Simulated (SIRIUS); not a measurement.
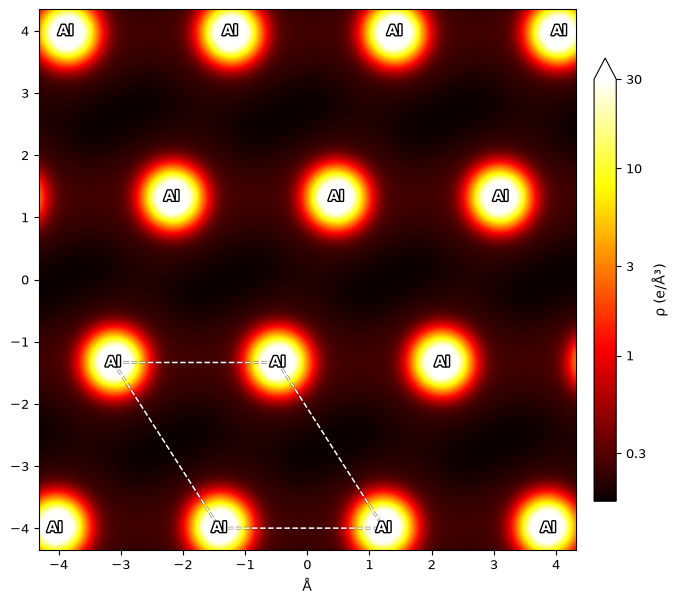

*Al. Total electron density on the (011̄) plane of the conventional cell.*

Space group P-1; a structure from a database of computed crystals, not necessarily the ambient phase.

The calculation used Kohn-Sham DFT of a periodic cell, PBE, all-electron FP-LAPW (SIRIUS 7.12.0).

The calculation treats all electrons.

### Describe what can be read from this map.

The plane passes through Al nuclei. Al–Al (2.65 Å): the density is about 0.25 e/Å³ at the midpoint. Al–Al (2.82 Å): the density is about 0.2 e/Å³ at the midpoint. Between the atoms the lowest density in this plane is 0.17 e/Å³.

Run time: the PBE single point behind this took 52 s of wall time on one thread of Arm Neoverse V1. The host was shared with other jobs.
